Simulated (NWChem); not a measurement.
**Property calculation, with input and output: GaF**

The run: property calculation of GaF, SMILES [F][Ga]. Method and program: BLYP/6-311G, RKS, COSMO-KS solvent benzene (NWChem 7.3.0).

A bond length was changed on purpose from its optimised value.

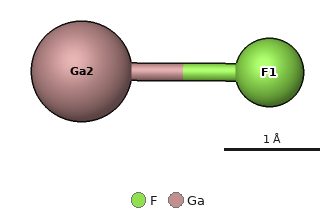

Fig. 1: The structure (ball-and-stick view, seen on its broad side; atoms are numbered from 1 in the order of the input). Sticks mark near contacts.

**Input file**
```
START a
memory 2200 mb
charge 0
GEOMETRY units angstroms noautosym nocenter noautoz
  F      0.000000     0.000000    -0.179915
  Ga     0.000000     0.000000     1.799150
END
BASIS "ao basis" spherical
  F library 6-311G
  Ga library 6-311G
END
COSMO
  solvent benzene
  do_cosmo_ks true
END
DFT
  xc becke88 lyp
  grid medium
  maxiter 100
  print low
END
PROPERTY
  electrondensity
  esp
  moldenfile
  molden_norm janpa
END
TASK dft property
```

Run on 1 thread of Intel Xeon (Granite Rapids), 160 GiB of memory available, shared host.

Run as:
```bash
nwchem a.nw > a.out
```

**The program's output**
```
Northwest Computational Chemistry Package (NWChem) 7.3.0
             --------------------------------------------------------

           Job information
           ---------------

    nwchem branch   = 7.3.0
    use scalapack   = T
    input           = a.nw
    prefix          = a.
    data base       = ./a.db
    status          = startup
    nproc           =        1

           Memory information
           ------------------

    heap     =     72089596 doubles =      550.0 Mbytes
    stack    =     72089601 doubles =      550.0 Mbytes
    global   =    144179200 doubles =     1100.0 Mbytes (distinct from heap & stack)
    total    =    288358397 doubles =     2200.0 Mbytes
    verify   = yes
    hardfail = no

           Directory information
           ---------------------

  0 permanent = .
  0 scratch   = .

                                NWChem Input Module
                                -------------------

 Scaling coordinates for geometry "geometry" by  1.889725989
 (inverse scale =  0.529177249)

                             Geometry "geometry" -> ""
                             -------------------------

 Output coordinates in angstroms (scale by  1.889725989 to convert to a.u.)

  No.       Tag          Charge          X              Y              Z
 ---- ---------------- ---------- -------------- -------------- --------------
    1 F                    9.0000     0.00000000     0.00000000    -0.17991500
    2 Ga                  31.0000     0.00000000     0.00000000     1.79915000

      Atomic Mass
      -----------

      F                 18.998400
      Ga                68.925700

 Effective nuclear repulsion energy (a.u.)      74.6011133899

            Nuclear Dipole moment (a.u.)
            ----------------------------
        X                 Y               Z
 ---------------- ---------------- ----------------
     0.0000000000     0.0000000000   102.3370054218

            XYZ format geometry
            -------------------
     2
 geometry
 F                     0.00000000     0.00000000    -0.17991500
 Ga                    0.00000000     0.00000000     1.79915000

                      Basis "ao basis" -> "" (spherical)
                      -----
  [basis functions not shown]

 Summary of "ao basis" -> "" (spherical)
 ------------------------------------------------------------------------------
       Tag                 Description            Shells   Functions and Types
 ---------------- ------------------------------  ------  ---------------------
 F                           6-311G                  7       13   4s3p
 Ga                          6-311G                 17       39   8s7p2d

                              NWChem Property Module
                              ----------------------

  itol2e modified to match energy
  convergence criterion.

                                 NWChem DFT Module
                                 -----------------

 in cosmo_initialize ...
 calling solv_data for solv:benzene

 solvent parameters
 solvname_short: benzene
 solvname_long:  benzene
 dielec:        2.2706

          ---------------
          -cosmo- solvent
          ---------------
 SES surface, doi: 10.1002/jcc.540151009, ??
 dielectric constant -eps-     =   2.27
 screen = (eps-1)/(eps+1/2)    =   0.45860
 surface charge correction     = scale

  solvent excluded surface
 --------------------------

 ---------- ATOMIC COORDINATES (A.U.) ------------ VDWR(ANG.) --
     1    0.00000000    0.00000000   -0.33999005     1.720
     2    0.00000000    0.00000000    3.39990051     2.223
 number of -cosmo- surface points =      395
 molecular surface =     81.514 angstrom**2
 molecular volume  =     61.166 angstrom**3
 G(cav/disp)       =      1.268 kcal/mol
 -lineq- algorithm             =   0
 solvent radius (ang.)         =   0.500
 atomic radii =
 --------------
    1  9.000  1.720
    2 31.000  2.223
 ...... end of -cosmo- initialization ......

  Caching 1-el integrals
   Time after variat. SCF:      0.1
   Time prior to 1st pass:      0.1

           Memory utilization after 1st SCF pass:
           Heap Space remaining (MW):       37.61            37609244
          Stack Space remaining (MW):       72.09            72089204

   convergence    iter        energy       DeltaE   RMS-Dens  Diis-err    time
 ---------------- ----- ----------------- --------- --------- ---------  ------
     COSMO gas phase
 d= 0,ls=0.0,diis     1  -2024.6541222122 -2.10D+03  5.12D-02  5.19D+00     0.3
 d= 0,ls=0.0,diis     2  -2018.0140359136  6.64D+00  4.95D-02  3.77D+01     0.5
 d= 0,ls=0.0,diis     3  -2024.5664910954 -6.55D+00  9.78D-03  2.55D+00     0.7
 d= 0,ls=0.0,diis     4  -2024.7710945680 -2.05D-01  5.38D-03  1.55D-01     0.9
 d= 0,ls=0.0,diis     5  -2024.7774192703 -6.32D-03  1.79D-03  1.49D-01     1.1
  Resetting Diis
 d= 0,ls=0.0,diis     6  -2024.7824654743 -5.05D-03  7.58D-04  1.13D-02     1.3
 d= 0,ls=0.0,diis     7  -2024.7835630754 -1.10D-03  1.61D-03  2.91D-03     1.5
 d= 0,ls=0.0,diis     8  -2024.7808843064  2.68D-03  1.18D-03  3.27D-02     1.7
 d= 0,ls=0.0,diis     9  -2024.7838420902 -2.96D-03  4.41D-05  2.67D-05     1.9
 d= 0,ls=0.0,diis    10  -2024.7838450895 -3.00D-06  9.30D-06  1.32D-06     2.1
 d= 0,ls=0.0,diis    11  -2024.7838451266 -3.71D-08  4.03D-06  1.81D-07     2.3

           Memory utilization after 1st SCF pass:
           Heap Space remaining (MW):       37.61            37607636
          Stack Space remaining (MW):       72.09            72089204

   convergence    iter        energy       DeltaE   RMS-Dens  Diis-err    time
 ---------------- ----- ----------------- --------- --------- ---------  ------
     COSMO solvation phase
 d= 0,ls=0.0,diis     1  -2024.7891573316 -5.31D-03  1.57D-03  9.50D-04     2.6
 d= 0,ls=0.0,diis     2  -2024.7884856448  6.72D-04  4.88D-04  1.03D-02     2.9
 d= 0,ls=0.0,diis     3  -2024.7894117834 -9.26D-04  4.09D-04  1.13D-03     3.2
 d= 0,ls=0.0,diis     4  -2024.7895697601 -1.58D-04  2.95D-05  2.43D-06     3.5
 d= 0,ls=0.0,diis     5  -2024.7895698629 -1.03D-07  8.69D-06  1.86D-06     3.8
 d= 0,ls=0.0,diis     6  -2024.7895699327 -6.98D-08  3.34D-06  9.44D-08     4.1

         Total DFT energy =    -2024.789569932655
      One electron energy =    -2973.076821220134
           Coulomb energy =      959.413666796456
    Exchange-Corr. energy =      -85.613310623493
 Nuclear repulsion energy =       74.601113389866

             COSMO energy =       -0.114218275351

 Numeric. integr. density =       39.999999503055

     Total iterative time =      4.0s

                                   COSMO solvation results
                                   -----------------------

                 gas phase energy =     -2024.783845126629
                 sol phase energy =     -2024.789569932655
 (electrostatic) solvation energy =         0.005724806027 (    3.59 kcal/mol)

          ---------------------------------------------
          Electrostatic potential/diamagnetic shielding
          ---------------------------------------------

 1 a.u. = 9.07618 esu/cm ( or statvolts )
   Point      X         Y         Z     Total Potential(a.u.)   Diamagnetic shielding(a.u.)
    1 F    0.00000   0.00000  -0.33999     -26.714174            35.019057
    2 Ga   0.00000   0.00000   3.39990    -148.565368           150.963365

          ---------------------
          Electron/spin density
          ---------------------

 1 a.u. = 4.80286 10**(-10) esu

 Total electron density
 ----------------------
   Point      X         Y         Z      Density (a.u.)
    1 F    0.00000   0.00000  -0.33999     427.164006
    2 Ga   0.00000   0.00000   3.39990   19803.778095
 MOLDEN output will be written to the file ./a.molden
  do_norm_janpa  T
  do_norm_nwchem  F
  molden scftype: RHF                  spinref:                     1

 Task  times  cpu:        4.1s     wall:        4.1s
 Total times  cpu:        4.1s     wall:        4.1s
```

**Results in brief**

| quantity | value |
| --- | --- |
| outcome | converged |
| total energy | −2024.789570 hartree |
| solvation energy | −0.005725 hartree |
| wall time | 4.8 s |
| peak memory | 0.19 GiB |
